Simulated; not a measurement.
## A series of single points on MoTe₂

System: MoTe₂ (C2, 6 atoms in the cell).
Method: DFT PBEsol, scalar-relativistic, plane waves, PAW, PAW set soft_1, no spin polarisation.

The 7 runs differ only in the geometry, by a shift of atoms along one path in a fixed cell. The shift s is measured from run 4: Te1 moves along the Cartesian direction (0.00, 0.00, 1.00), and Te4 with it in fixed proportion. The structure derives from a Materials Project entry.

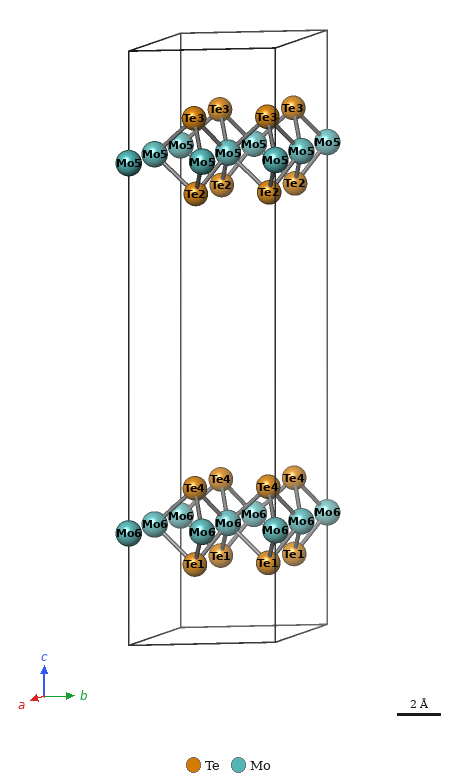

Figure 1. The structure of run 4 (ball-and-stick view of the 2 × 2 repeat of the cell, with the vacuum cut short, seen slightly off an axis; atoms are numbered from 1 in the order of the input). An atom can appear more than once, as a periodic image.

### Input of run 4
```yaml
crystal:
  lattice:
    - [3.4911146807, 0.0, 0.0]
    - [-1.7455573404, 3.023394001, 0.0]
    - [0.0, 0.0, 35.054103318]
  atoms:
    - { symbol: Te, position: [0.3333333333, 0.6666666667, 0.4485562876] }
    - { symbol: Te, position: [0.299819682, 0.6666666667, 0.9485562876] }
    - { symbol: Te, position: [0.3668469846, 0.6666666667, 0.0514437124] }
    - { symbol: Te, position: [0.3333333333, 0.6666666667, 0.5514437124] }
    - { symbol: Mo, position: [0.0, 0.0, 0.0] }
    - { symbol: Mo, position: [0.0, 0.0, 0.5] }
basis:
  ecutwfc: 420
kpoints:
  mp_grid: { grid: [9, 9, 1] }
hamiltonian:
  xc: pbesol
  pseudopotentials: { kind: paw, paw: { folder: soft_1 } }
scf:
  occupations: { method: gaussian, width: 0.05 }
output:
  forces: true
  stress: true
  eigenvalues: true
```

Command:
```bash
dft run input.yaml --threads 2 --pin off --max-ram 4096MiB --backend cpu --events-out ev --progress --plain --runs-dir out
```

Run 6 differs from it as follows:
```diff
-    - { symbol: Te, position: [0.3333333333, 0.6666666667, 0.4485562876] }
+    - { symbol: Te, position: [0.3333333333, 0.6666666667, 0.4500767943] }
-    - { symbol: Te, position: [0.3333333333, 0.6666666667, 0.5514437124] }
+    - { symbol: Te, position: [0.3333333333, 0.6666666667, 0.5499232057] }
```

### Results, with one run withheld

```csv
run,shift s of Te1 (Å),"free energy per atom, from the lowest run given (meV)",pressure (GPa),gap on the mesh (eV),force along the path (eV/Å)
1,−0.0800,13.97,−0.86,1.06,2.020
2,−0.0533,6.35,−0.56,1.10,1.396
3,−0.0267,1.63,−0.25,1.15,0.725
4,0.0000,0.00,0.09,1.19,−0.001
5,0.0267,1.72,0.44,1.11,−0.782
6,0.0533,?,?,?,?
7,0.0800,16.20,1.21,0.91,−2.518
```

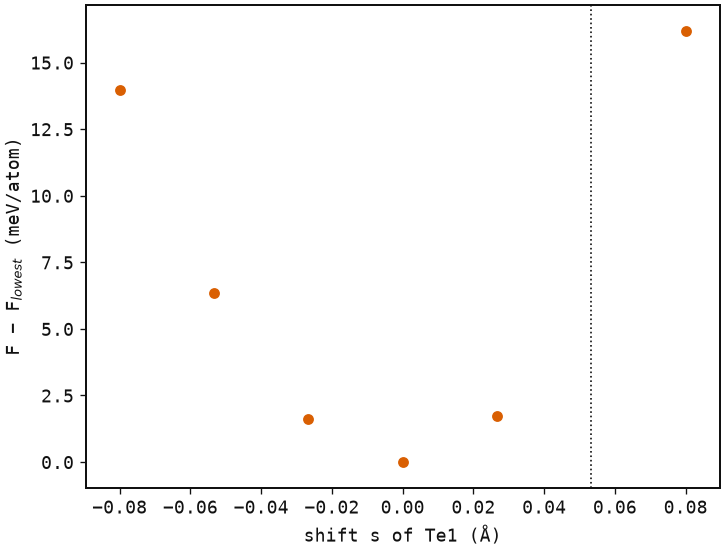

Figure 2. Free energy per atom of the runs given; the dotted line marks run 6.

Estimate the energy of run 6 from the others.

A cubic polynomial in the coordinate, fitted to the 6 runs given, misses them by under 0.01 meV per atom. With x = s + 0.0089, it reads F = 0.17817 − 41.181 x + 2300.5 x² + 2135.7 x³ (meV per atom). At run 6 it gives 7.03 meV per atom, and the run itself gives 7.02. The slope of the fit gives a force −dF/ds of −1.619 eV/Å along the path (summed over the atoms that move), and the printed forces give −1.618 eV/Å. The fit has its minimum at s = −0.0001 Å. The gap on the mesh lies between 0.91 eV (run 7) and 1.19 eV (run 4); run 6 has 1.01 eV. These are gaps of this functional on this mesh, which can miss the band edges; they aren't the measured gap.

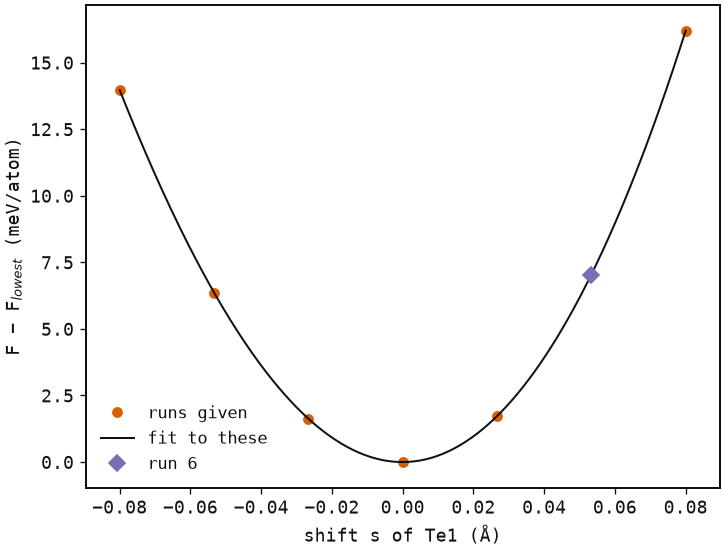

Figure 3. The fit and the withheld run.

### Output, shortened to warnings, some set-up lines, iterations and results (run 6)
```
Warning: [file] the record states the generating functional pbe (its physics header spells it `PBE`), which answers neither for hamiltonian.xc's functional nor for the pbesol family's — results may be inconsistent (PPs are generated against a specific XC)
Warning: [file] the record states the generating functional pbe (its physics header spells it `PBE`), which answers neither for hamiltonian.xc's functional nor for the pbesol family's — results may be inconsistent (PPs are generated against a specific XC)
Basis set: ecut = 420 eV, 7203 PW (Γ), exchange–correlation on 48×48×480 points (8 copies of the dense FFT grid, shifted against one another)
Symmetry: 2 space group operations
k-points: 25 of 81 (time reversal used)
Initial density: superposition of atomic densities (neutral atoms: chi_scale 0, normalization atom)
[...]
SCF iter   1: F=—  HF=-37404.260170 eV  |F-HF|=—  |Δ(HF+E_count)|=         —  Δρ=3.14e-2  dr2=4.85e0  ethr=3.10e-3  ⟨swp⟩=12.1  Hψ=6811  notcnv=0
SCF iter   2: F=—  HF=-37403.233946 eV  |F-HF|=—  |Δ(HF+E_count)|=    1.03e0  Δρ=1.42e-2  dr2=2.83e0  ethr=3.10e-3  ⟨swp⟩=3.0  Hψ=2575  notcnv=0  defer=74
SCF iter   3: F=—  HF=-37402.957725 eV  |F-HF|=—  |Δ(HF+E_count)|=   2.76e-1  Δρ=1.12e-2  dr2=7.02e-1  ethr=3.08e-3  ⟨swp⟩=2.8  Hψ=1925  notcnv=0  defer=49
SCF iter   4: F=—  HF=-37402.857646 eV  |F-HF|=—  |Δ(HF+E_count)|=   1.00e-1  Δρ=4.78e-3  dr2=1.07e-1  ethr=7.63e-4  ⟨swp⟩=2.0  Hψ=1740  notcnv=0  defer=72
SCF iter   5: F=—  HF=-37402.844383 eV  |F-HF|=—  |Δ(HF+E_count)|=   1.33e-2  Δρ=2.22e-3  dr2=5.40e-2  ethr=1.17e-4  ⟨swp⟩=2.9  Hψ=1906  notcnv=0  defer=47
SCF iter   6: F=—  HF=-37402.838478 eV  |F-HF|=—  |Δ(HF+E_count)|=   5.91e-3  Δρ=4.52e-4  dr2=9.73e-4  ethr=5.87e-5  ⟨swp⟩=2.0  Hψ=1713  notcnv=0  defer=47
SCF iter   7: F=—  HF=-37402.838998 eV  |F-HF|=—  |Δ(HF+E_count)|=   5.19e-4  Δρ=2.22e-4  dr2=4.13e-4  ethr=1.06e-6  ⟨swp⟩=2.8  Hψ=2534  notcnv=0  defer=47
SCF iter   8: F=—  HF=-37402.838985 eV  |F-HF|=—  |Δ(HF+E_count)|=   1.25e-5  Δρ=4.05e-5  dr2=9.48e-6  ethr=4.49e-7  ⟨swp⟩=2.0  Hψ=1557  notcnv=0  defer=47
SCF iter   9: F=—  HF=-37402.839097 eV  |F-HF|=—  |Δ(HF+E_count)|=   1.12e-4  Δρ=9.37e-6  dr2=6.41e-7  ethr=1.03e-8  ⟨swp⟩=2.5  Hψ=2200  notcnv=0  defer=47
SCF iter  10: F=-37402.839098 eV  HF=-37402.839098 eV  |F-HF|=2.31e-8  |Δ(HF+E_count)|=   5.52e-7  Δρ=2.48e-6  dr2=3.36e-8  ethr=1.09e-10  ⟨swp⟩=13.6  Hψ=6324  notcnv=0
SCF 1 converged in 10 iterations: F = -37402.839098 eV  dr2 = 3.36e-8
SCF converged after 10 iterations
Free energy (F): -37402.839098 eV
Harris-Foulkes:  -37402.839098 eV  (|F-HF|=2.31e-8)
Internal energy: -37402.839098 eV  (E = F + TS)
E sigma→0 (E₀):  -37402.839098 eV
Fermi energy:    2.517157 eV
--- Per-component energies (eV) ---
  E_band       = -2090.793843
  E_kinetic    = 1541.769871
  E_local      = -58022.257004  (includes V_loc(G=0)·N_el)
  E_nonlocal   = 579.385332
  E_hartree    = 28286.275173
  E_xc         = -838.122531
  E_vxc        = -848.228771  (∫ρ·V_xc dr)
  E_paw        = -24687.684906  (= ΣΔE_a)
  E_vpaw       = -1914.001382  (= ΣTr[D̂ρ^β])
  E_aug_tail   = 0.000446  (compensation charges beyond the density's cutoff)
  E_ewald      = 15735.876675
  E_core_change = 1.917845  (= ΣΔE_core)
  E_smearing   = -0.000000  (= −TS)
  E_closure    = -0.000000  (closes the sum)
  Σ components = -37402.839098   (vs F -37402.839098, Δ=0.00e0)
--- Forces (eV/Å), atoms counted from 1 ---
  atom   1  Te     0.00000003    -0.00000024    -0.80877955
  atom   2  Te     0.76509735    -0.07298899    -0.11624759
  atom   3  Te    -0.76509735    -0.07298899     0.11624759
  atom   4  Te    -0.00000003    -0.00000024     0.80877955
  atom   5  Mo    -0.00000000     0.14597815     0.00000000
  atom   6  Mo     0.00000000     0.00000028     0.00000000
  max |Σ_I F_I| component: 4.23e-8 eV/Å
--- Stress (GPa, compression-positive) ---
        0.513995      -0.000000      -1.194905
       -0.000000       0.515971      -0.000000
       -1.194905      -0.000000       1.407202
  P = ⅓ Tr σ = 0.8124 GPa (8.124 kbar)
```

The program warns: the PAW datasets were made with another functional.

Timing: 7 timed runs behind this (PBEsol single point; inputs of 6 atoms) took 39 to 48 s of wall time each (median 42 s), on 2 threads of Intel Xeon at 2.5 GHz (Skylake/Cascade Lake). The hosts were shared with other jobs. The program was a development build.
